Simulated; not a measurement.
# CH2N (doublet): SPW92, PBE, r2SCAN, PBE0, B3LYP, r2SCAN0 over a scan of the distance H1–H2 along a hydrogen transfer, cc-pVTZ, part 2 of 3

Gaussian basis; cc-pVTZ, all electrons in the functionals. Earlier steps stand in the parts before.

### 16 r2SCAN, 1.259 Å

Input file in.yaml:

```yaml
crystal:
  periodic: [false, false, false]
  atoms:
    - {symbol: H, position_ang: [0.000000, 0.000000, -1.779271]}
    - {symbol: H, position_ang: [0.000000, 0.000000, -0.520271]}
    - {symbol: N, position_ang: [0.000000, 0.000000, 1.729813]}
    - {symbol: C, position_ang: [0.000000, 0.000000, 0.569729]}
basis:
  gaussian: {orbitals: cc-pVTZ}
magnetization: {spin_polarized: true, initial_magnetization: 1}
hamiltonian: {xc: {name: r2SCAN}}
```

Launch:

```sh
dft run in.yaml --threads 1 --pin off --events-out ev --progress --plain --max-ram 2816MiB --backend cpu
```

Standard output (excerpt; [...] marks lines left out):

```text
Functional definition: r2SCAN
  name "r2SCAN"
  cite "Furness, Kaplan, Ning, Perdew & Sun, J. Phys. Chem. Lett. 11, 8208 (2020) doi:10.1021/acs.jpclett.0c02405"
  cite "Furness, Kaplan, Ning, Perdew & Sun, J. Phys. Chem. Lett. 11, 9248 (2020) doi:10.1021/acs.jpclett.0c03077"
  parent r2scan
[...]
459 factors; their error is unknown
[...]
mean field -2554.98582149 eV, -93.8939971083 hartree, gradient 1.5e-5 eV, S^2 0.752881; 0 other end points of the search recorded, 0 dependent functions left out
reference -2554.98583018 eV, -93.8939974277 hartree; 8, 7 occupied and 80, 81 virtual orbitals, 459 factors
Total energy: -2554.98583018 eV, -93.8939974277 hartree
```

Run time: 1.5 s. Hardware: 1 thread of AMD EPYC 7R13, shared host.

From the report: ⟨S²⟩ of the determinant 0.753 (pure doublet: 0.75).

From 0.745 Å: -0.724 eV.

### 17 PBE0, 0.745 Å

Input file in.yaml:

```yaml
crystal:
  periodic: [false, false, false]
  atoms:
    - {symbol: H, position_ang: [0.000000, 0.000000, -1.650771]}
    - {symbol: H, position_ang: [0.000000, 0.000000, -0.905771]}
    - {symbol: N, position_ang: [0.000000, 0.000000, 1.858313]}
    - {symbol: C, position_ang: [0.000000, 0.000000, 0.698229]}
basis:
  gaussian: {orbitals: cc-pVTZ}
magnetization: {spin_polarized: true, initial_magnetization: 1}
hamiltonian: {xc: {name: PBE0}}
output: {forces: true, orbitals: {seedname: orbitals}}
```

The command is unchanged.

Standard output (excerpt; [...] marks lines left out):

```text
Functional definition: PBE0
  name "PBE0"
  cite "Adamo & Barone, J. Chem. Phys. 110, 6158 (1999) doi:10.1063/1.478522"
  cite "Perdew, Burke & Ernzerhof, Phys. Rev. Lett. 77, 3865 (1996) doi:10.1103/PhysRevLett.77.3865"
  parent pbe
[...]
471 factors; their error is unknown
[...]
mean field -2552.43187295 eV, -93.8001412306 hartree, gradient 3.8e-5 eV, S^2 0.767141; 0 other end points of the search recorded, 0 dependent functions left out
[...]
Total energy: -2552.43189243 eV, -93.8001419463 hartree
Atom 0 at     0.000000     0.000000    -1.650771 Å, force    -0.000000     0.000000    -1.874266 eV/Å
Atom 1 at     0.000000     0.000000    -0.905771 Å, force     0.000000    -0.000000     1.983575 eV/Å
Atom 2 at     0.000000     0.000000     1.858313 Å, force    -0.000000     0.000000    -0.300909 eV/Å
Atom 3 at     0.000000     0.000000     0.698229 Å, force     0.000000     0.000000     0.191601 eV/Å
Dipole moment:     0.000000    -0.000000    -0.580848 e Å
```

Wall time 0.97 s (1 thread of AMD EPYC 7R13, shared host).

From the report: ⟨S²⟩ of the determinant 0.767 (pure doublet: 0.75).

Orbitals, density, ELF and potential are computed afterwards from the orbital file.

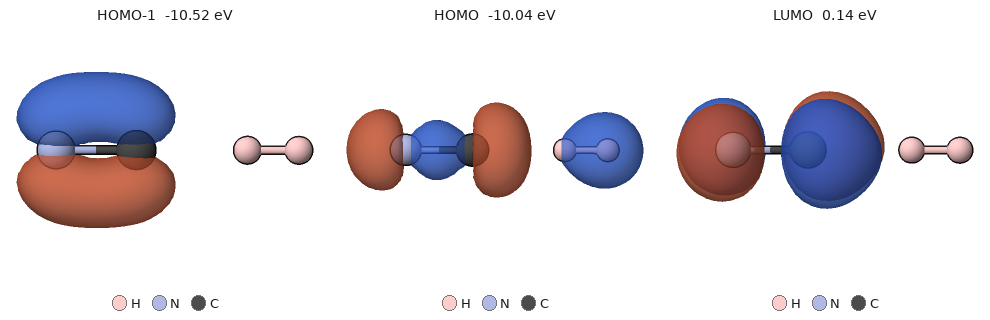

PBE0/cc-pVTZ orbitals (alpha spin) near the gap, drawn at the value that encloses 70 % of each; the two colours are the two signs.

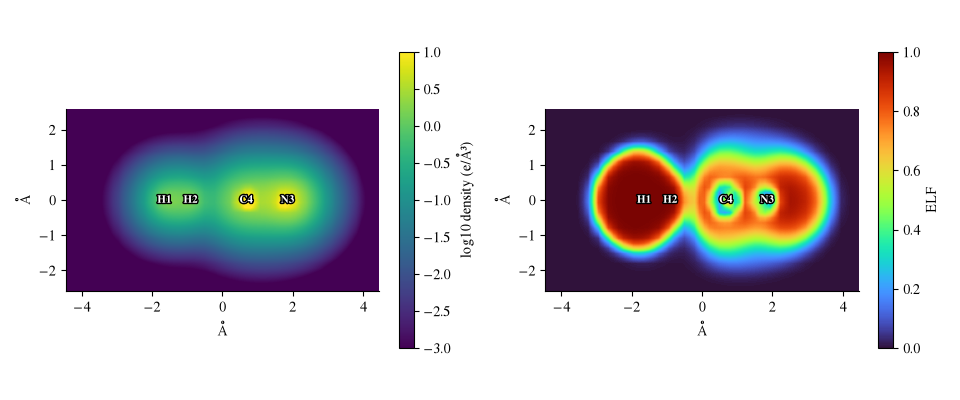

Density (left) and ELF (right) in a plane through or near 4 of the atoms.

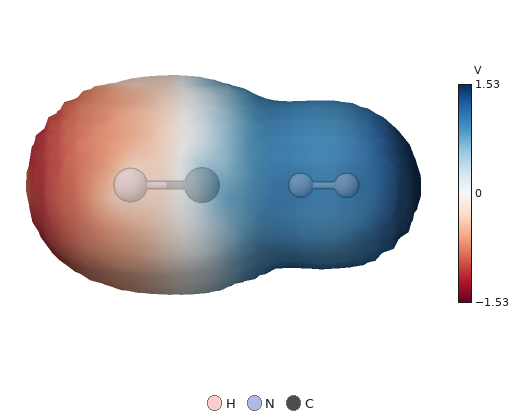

The potential that a unit positive charge feels on the 0.002 e/bohr³ surface, from -1.12 V near N3 to 1.53 V near H1.

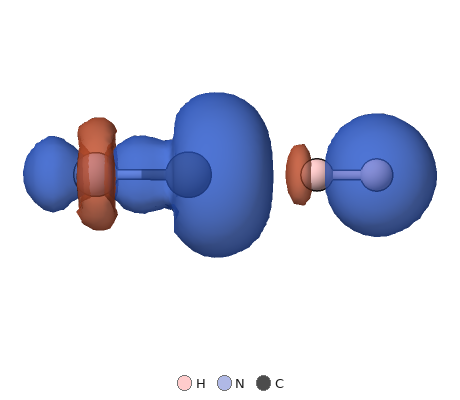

Spin density at ±0.04 e/Å³ (alpha excess blue, beta excess red).

### 18 PBE0, 0.818 Å

Input file in.yaml:

```yaml
crystal:
  periodic: [false, false, false]
  atoms:
    - {symbol: H, position_ang: [0.000000, 0.000000, -1.669021]}
    - {symbol: H, position_ang: [0.000000, 0.000000, -0.851021]}
    - {symbol: N, position_ang: [0.000000, 0.000000, 1.840063]}
    - {symbol: C, position_ang: [0.000000, 0.000000, 0.679979]}
basis:
  gaussian: {orbitals: cc-pVTZ}
magnetization: {spin_polarized: true, initial_magnetization: 1}
hamiltonian: {xc: {name: PBE0}}
output: {forces: true, orbitals: {seedname: orbitals}}
```

Launched as before.

Standard output (excerpt; [...] marks lines left out):

```text
Functional definition: PBE0
  name "PBE0"
  cite "Adamo & Barone, J. Chem. Phys. 110, 6158 (1999) doi:10.1063/1.478522"
  cite "Perdew, Burke & Ernzerhof, Phys. Rev. Lett. 77, 3865 (1996) doi:10.1103/PhysRevLett.77.3865"
  parent pbe
[...]
471 factors; their error is unknown
[...]
mean field -2552.53341899 eV, -93.8038729785 hartree, gradient 7.7e-5 eV, S^2 0.767696; 0 other end points of the search recorded, 0 dependent functions left out
[...]
Total energy: -2552.53343931 eV, -93.8038737255 hartree
Atom 0 at     0.000000     0.000000    -1.669021 Å, force    -0.000000     0.000000    -0.433459 eV/Å
Atom 1 at     0.000000     0.000000    -0.851021 Å, force    -0.000000    -0.000000     1.009920 eV/Å
Atom 2 at     0.000000     0.000000     1.840063 Å, force    -0.000000    -0.000000    -0.442417 eV/Å
Atom 3 at     0.000000     0.000000     0.679979 Å, force     0.000000     0.000000    -0.134044 eV/Å
Dipole moment:     0.000000    -0.000000    -0.630338 e Å
```

Wall time 1.1 s (1 thread of AMD EPYC 7R13, shared host).

From the report: ⟨S²⟩ of the determinant 0.768 (pure doublet: 0.75).

From 0.745 Å: -0.102 eV.

### 19 PBE0, 0.965 Å

Input file in.yaml:

```yaml
crystal:
  periodic: [false, false, false]
  atoms:
    - {symbol: H, position_ang: [0.000000, 0.000000, -1.705771]}
    - {symbol: H, position_ang: [0.000000, 0.000000, -0.740771]}
    - {symbol: N, position_ang: [0.000000, 0.000000, 1.803313]}
    - {symbol: C, position_ang: [0.000000, 0.000000, 0.643229]}
basis:
  gaussian: {orbitals: cc-pVTZ}
magnetization: {spin_polarized: true, initial_magnetization: 1}
hamiltonian: {xc: {name: PBE0}}
output: {orbitals: {seedname: orbitals}}
```

The command is unchanged.

Standard output (excerpt; [...] marks lines left out):

```text
Functional definition: PBE0
  name "PBE0"
  cite "Adamo & Barone, J. Chem. Phys. 110, 6158 (1999) doi:10.1063/1.478522"
  cite "Perdew, Burke & Ernzerhof, Phys. Rev. Lett. 77, 3865 (1996) doi:10.1103/PhysRevLett.77.3865"
  parent pbe
[...]
471 factors; their error is unknown
[...]
mean field -2552.70372167 eV, -93.8101314866 hartree, gradient 8.2e-5 eV, S^2 0.764866; 0 other end points of the search recorded, 0 dependent functions left out
reference -2552.70374330 eV, -93.8101322816 hartree; 8, 7 occupied and 80, 81 virtual orbitals, 471 factors
Total energy: -2552.70374330 eV, -93.8101322816 hartree
```

Wall time 0.88 s (1 thread of AMD EPYC 7R13, shared host).

From the report: ⟨S²⟩ of the determinant 0.765 (pure doublet: 0.75).

From 0.745 Å: -0.272 eV.

Orbitals, density, ELF and potential are computed afterwards from the orbital file.

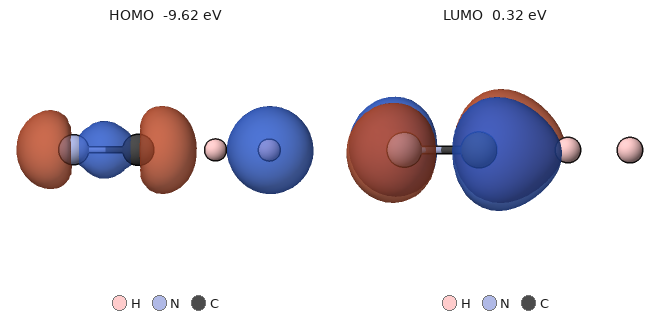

Frontier orbitals at PBE0/cc-pVTZ (alpha spin); each surface holds 70 % of the orbital's density, blue and red mark the sign.

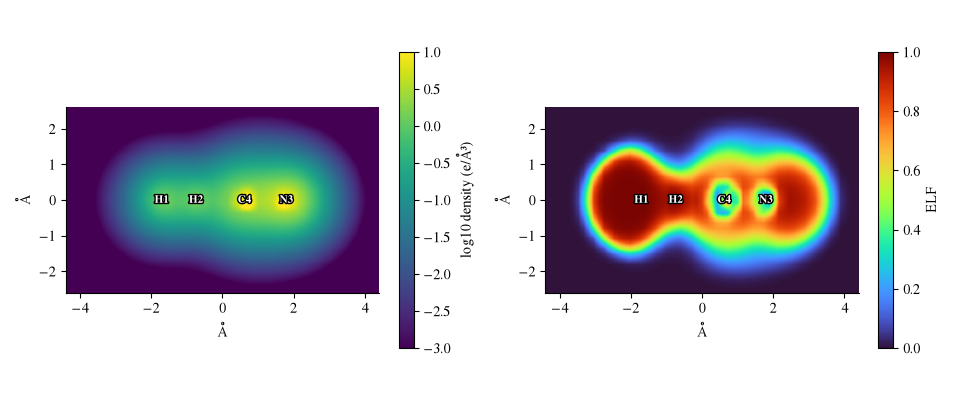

Density (left) and ELF (right) in a plane through or near 4 of the atoms.

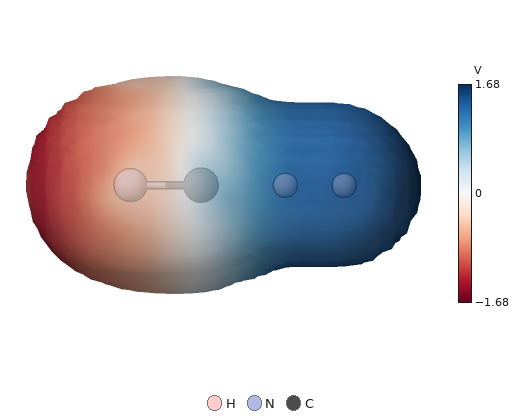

The potential that a unit positive charge feels on the 0.002 e/bohr³ surface, from -1.36 V near N3 to 1.68 V near H1.

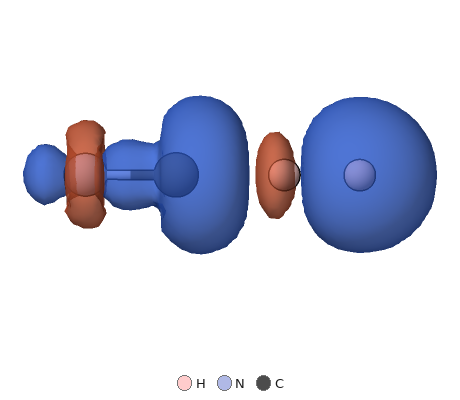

Spin density at ±0.03 e/Å³ (alpha excess blue, beta excess red).

### 20 PBE0, 1.112 Å

Input file in.yaml:

```yaml
crystal:
  periodic: [false, false, false]
  atoms:
    - {symbol: H, position_ang: [0.000000, 0.000000, -1.742521]}
    - {symbol: H, position_ang: [0.000000, 0.000000, -0.630521]}
    - {symbol: N, position_ang: [0.000000, 0.000000, 1.766563]}
    - {symbol: C, position_ang: [0.000000, 0.000000, 0.606479]}
basis:
  gaussian: {orbitals: cc-pVTZ}
magnetization: {spin_polarized: true, initial_magnetization: 1}
hamiltonian: {xc: {name: PBE0}}
output: {orbitals: {seedname: orbitals}}
```

Launched as before.

Standard output (excerpt; [...] marks lines left out):

```text
Functional definition: PBE0
  name "PBE0"
  cite "Adamo & Barone, J. Chem. Phys. 110, 6158 (1999) doi:10.1063/1.478522"
  cite "Perdew, Burke & Ernzerhof, Phys. Rev. Lett. 77, 3865 (1996) doi:10.1103/PhysRevLett.77.3865"
  parent pbe
[...]
471 factors; their error is unknown
[...]
mean field -2553.02755908 eV, -93.8220322921 hartree, gradient 1.1e-5 eV, S^2 0.756987; 0 other end points of the search recorded, 0 dependent functions left out
reference -2553.02758064 eV, -93.8220330841 hartree; 8, 7 occupied and 80, 81 virtual orbitals, 471 factors
Total energy: -2553.02758064 eV, -93.8220330841 hartree
```

It took 0.88 s on 1 thread of AMD EPYC 7R13, shared host.

From the report: ⟨S²⟩ of the determinant 0.757 (pure doublet: 0.75).

From 0.745 Å: -0.596 eV.

### 21 PBE0, 1.259 Å

Input file in.yaml:

```yaml
crystal:
  periodic: [false, false, false]
  atoms:
    - {symbol: H, position_ang: [0.000000, 0.000000, -1.779271]}
    - {symbol: H, position_ang: [0.000000, 0.000000, -0.520271]}
    - {symbol: N, position_ang: [0.000000, 0.000000, 1.729813]}
    - {symbol: C, position_ang: [0.000000, 0.000000, 0.569729]}
basis:
  gaussian: {orbitals: cc-pVTZ}
magnetization: {spin_polarized: true, initial_magnetization: 1}
hamiltonian: {xc: {name: PBE0}}
output: {orbitals: {seedname: orbitals}}
```

The command is unchanged.

Standard output (excerpt; [...] marks lines left out):

```text
Functional definition: PBE0
  name "PBE0"
  cite "Adamo & Barone, J. Chem. Phys. 110, 6158 (1999) doi:10.1063/1.478522"
  cite "Perdew, Burke & Ernzerhof, Phys. Rev. Lett. 77, 3865 (1996) doi:10.1103/PhysRevLett.77.3865"
  parent pbe
[...]
471 factors; their error is unknown
[...]
mean field -2553.28571282 eV, -93.8315192671 hartree, gradient 4.2e-5 eV, S^2 0.752280; 0 other end points of the search recorded, 0 dependent functions left out
reference -2553.28573388 eV, -93.8315200409 hartree; 8, 7 occupied and 80, 81 virtual orbitals, 471 factors
Total energy: -2553.28573388 eV, -93.8315200409 hartree
```

Wall time 0.88 s (1 thread of AMD EPYC 7R13, shared host).

From the report: ⟨S²⟩ of the determinant 0.752 (pure doublet: 0.75).

From 0.745 Å: -0.854 eV.

The fields below are evaluated on a grid from the run's orbitals.

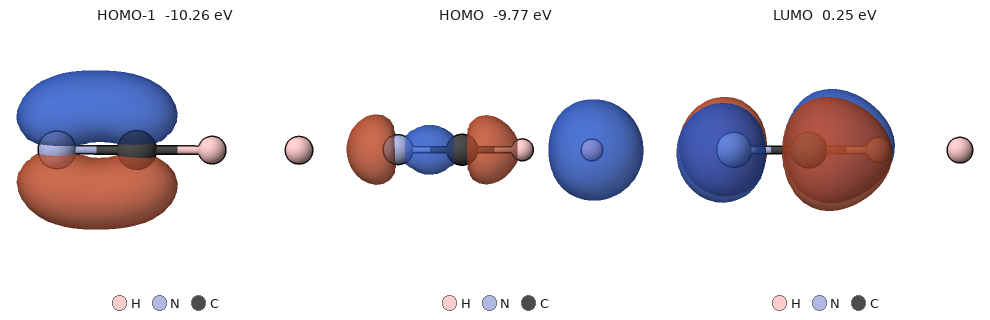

Frontier orbitals at PBE0/cc-pVTZ (alpha spin); each surface holds 70 % of the orbital's density, blue and red mark the sign.

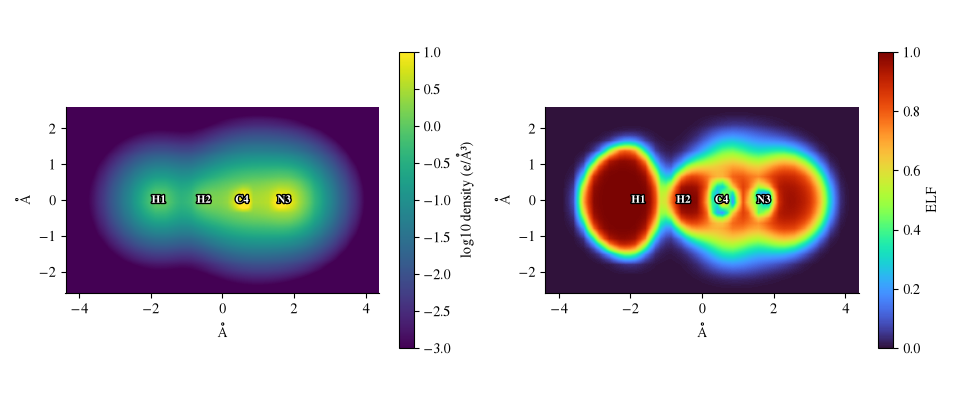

Density (left) and ELF (right) in a plane through or near 4 of the atoms.

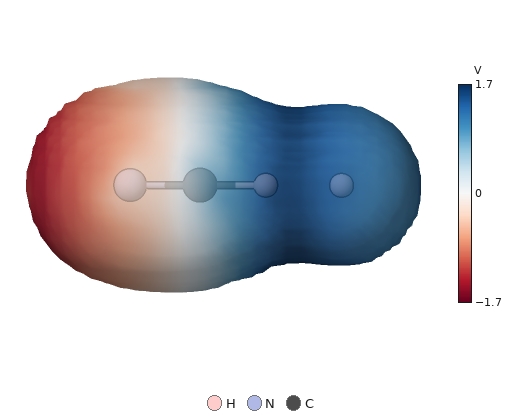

Electrostatic potential on the surface of density 0.002 e/bohr³; red is low, blue high. It runs from -1.41 V near N3 to 1.70 V near H2.

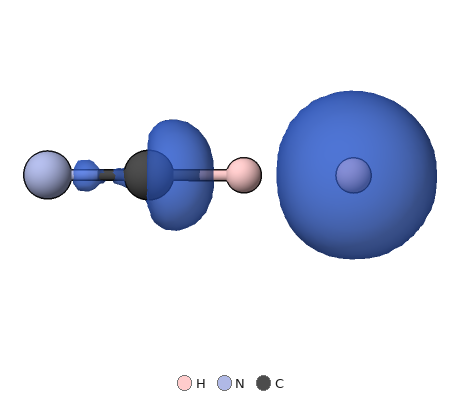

Spin density at ±0.05 e/Å³ (alpha excess blue, beta excess red).

### 22 B3LYP, 0.745 Å

Input file in.yaml:

```yaml
crystal:
  periodic: [false, false, false]
  atoms:
    - {symbol: H, position_ang: [0.000000, 0.000000, -1.650771]}
    - {symbol: H, position_ang: [0.000000, 0.000000, -0.905771]}
    - {symbol: N, position_ang: [0.000000, 0.000000, 1.858313]}
    - {symbol: C, position_ang: [0.000000, 0.000000, 0.698229]}
basis:
  gaussian: {orbitals: cc-pVTZ}
magnetization: {spin_polarized: true, initial_magnetization: 1}
hamiltonian: {xc: {name: B3LYP}}
```

Launched as before.

Standard output (excerpt; [...] marks lines left out):

```text
Functional definition: B3LYP
  name "B3LYP"
  cite "Stephens, Devlin, Chabalowski & Frisch, J. Phys. Chem. 98, 11623 (1994) doi:10.1021/j100096a001"
  cite "Becke, Phys. Rev. A 38, 3098 (1988) doi:10.1103/PhysRevA.38.3098"
  cite "Lee, Yang & Parr, Phys. Rev. B 37, 785 (1988) doi:10.1103/PhysRevB.37.785"
  cite "Vosko, Wilk & Nusair, Can. J. Phys. 58, 1200 (1980) doi:10.1139/p80-159"
[...]
459 factors; their error is unknown
[...]
mean field -2555.85270655 eV, -93.9258545466 hartree, gradient 2.8e-5 eV, S^2 0.762305; 0 other end points of the search recorded, 0 dependent functions left out
reference -2555.85289114 eV, -93.9258613301 hartree; 8, 7 occupied and 80, 81 virtual orbitals, 459 factors
Total energy: -2555.85289114 eV, -93.9258613301 hartree
```

It took 0.91 s on 1 thread of AMD EPYC 7R13, shared host.

From the report: ⟨S²⟩ of the determinant 0.762 (pure doublet: 0.75).

### 23 B3LYP, 0.818 Å

Input file in.yaml:

```yaml
crystal:
  periodic: [false, false, false]
  atoms:
    - {symbol: H, position_ang: [0.000000, 0.000000, -1.669021]}
    - {symbol: H, position_ang: [0.000000, 0.000000, -0.851021]}
    - {symbol: N, position_ang: [0.000000, 0.000000, 1.840063]}
    - {symbol: C, position_ang: [0.000000, 0.000000, 0.679979]}
basis:
  gaussian: {orbitals: cc-pVTZ}
magnetization: {spin_polarized: true, initial_magnetization: 1}
hamiltonian: {xc: {name: B3LYP}}
```

The command is unchanged.

Standard output (excerpt; [...] marks lines left out):

```text
Functional definition: B3LYP
  name "B3LYP"
  cite "Stephens, Devlin, Chabalowski & Frisch, J. Phys. Chem. 98, 11623 (1994) doi:10.1021/j100096a001"
  cite "Becke, Phys. Rev. A 38, 3098 (1988) doi:10.1103/PhysRevA.38.3098"
  cite "Lee, Yang & Parr, Phys. Rev. B 37, 785 (1988) doi:10.1103/PhysRevB.37.785"
  cite "Vosko, Wilk & Nusair, Can. J. Phys. 58, 1200 (1980) doi:10.1139/p80-159"
[...]
459 factors; their error is unknown
[...]
mean field -2555.93855860 eV, -93.9290095511 hartree, gradient 6.2e-5 eV, S^2 0.763002; 0 other end points of the search recorded, 0 dependent functions left out
reference -2555.93874649 eV, -93.9290164560 hartree; 8, 7 occupied and 80, 81 virtual orbitals, 459 factors
Total energy: -2555.93874649 eV, -93.9290164560 hartree
```

It took 0.87 s on 1 thread of AMD EPYC 7R13, shared host.

From the report: ⟨S²⟩ of the determinant 0.763 (pure doublet: 0.75).

From 0.745 Å: -0.086 eV.

### 24 B3LYP, 0.965 Å

Input file in.yaml:

```yaml
crystal:
  periodic: [false, false, false]
  atoms:
    - {symbol: H, position_ang: [0.000000, 0.000000, -1.705771]}
    - {symbol: H, position_ang: [0.000000, 0.000000, -0.740771]}
    - {symbol: N, position_ang: [0.000000, 0.000000, 1.803313]}
    - {symbol: C, position_ang: [0.000000, 0.000000, 0.643229]}
basis:
  gaussian: {orbitals: cc-pVTZ}
magnetization: {spin_polarized: true, initial_magnetization: 1}
hamiltonian: {xc: {name: B3LYP}}
```

Launched as before.

Standard output (excerpt; [...] marks lines left out):

```text
Functional definition: B3LYP
  name "B3LYP"
  cite "Stephens, Devlin, Chabalowski & Frisch, J. Phys. Chem. 98, 11623 (1994) doi:10.1021/j100096a001"
  cite "Becke, Phys. Rev. A 38, 3098 (1988) doi:10.1103/PhysRevA.38.3098"
  cite "Lee, Yang & Parr, Phys. Rev. B 37, 785 (1988) doi:10.1103/PhysRevB.37.785"
  cite "Vosko, Wilk & Nusair, Can. J. Phys. 58, 1200 (1980) doi:10.1139/p80-159"
[...]
459 factors; their error is unknown
[...]
mean field -2556.06776187 eV, -93.9337576838 hartree, gradient 3.4e-5 eV, S^2 0.761441; 0 other end points of the search recorded, 0 dependent functions left out
reference -2556.06795183 eV, -93.9337646648 hartree; 8, 7 occupied and 80, 81 virtual orbitals, 459 factors
Total energy: -2556.06795183 eV, -93.9337646648 hartree
```

It took 0.94 s on 1 thread of AMD EPYC 7R13, shared host.

From the report: ⟨S²⟩ of the determinant 0.761 (pure doublet: 0.75).

From 0.745 Å: -0.215 eV.

### 25 B3LYP, 1.112 Å

Input file in.yaml:

```yaml
crystal:
  periodic: [false, false, false]
  atoms:
    - {symbol: H, position_ang: [0.000000, 0.000000, -1.742521]}
    - {symbol: H, position_ang: [0.000000, 0.000000, -0.630521]}
    - {symbol: N, position_ang: [0.000000, 0.000000, 1.766563]}
    - {symbol: C, position_ang: [0.000000, 0.000000, 0.606479]}
basis:
  gaussian: {orbitals: cc-pVTZ}
magnetization: {spin_polarized: true, initial_magnetization: 1}
hamiltonian: {xc: {name: B3LYP}}
```

The command is unchanged.

Standard output (excerpt; [...] marks lines left out):

```text
Functional definition: B3LYP
  name "B3LYP"
  cite "Stephens, Devlin, Chabalowski & Frisch, J. Phys. Chem. 98, 11623 (1994) doi:10.1021/j100096a001"
  cite "Becke, Phys. Rev. A 38, 3098 (1988) doi:10.1103/PhysRevA.38.3098"
  cite "Lee, Yang & Parr, Phys. Rev. B 37, 785 (1988) doi:10.1103/PhysRevB.37.785"
  cite "Vosko, Wilk & Nusair, Can. J. Phys. 58, 1200 (1980) doi:10.1139/p80-159"
[...]
459 factors; their error is unknown
[...]
mean field -2556.34876427 eV, -93.9440843314 hartree, gradient 2.6e-5 eV, S^2 0.755807; 0 other end points of the search recorded, 0 dependent functions left out
reference -2556.34895057 eV, -93.9440911778 hartree; 8, 7 occupied and 80, 81 virtual orbitals, 459 factors
Total energy: -2556.34895057 eV, -93.9440911778 hartree
```

Run time: 0.89 s. Hardware: 1 thread of AMD EPYC 7R13, shared host.

From the report: ⟨S²⟩ of the determinant 0.756 (pure doublet: 0.75).

From 0.745 Å: -0.496 eV.

[end of part 2 of 3]
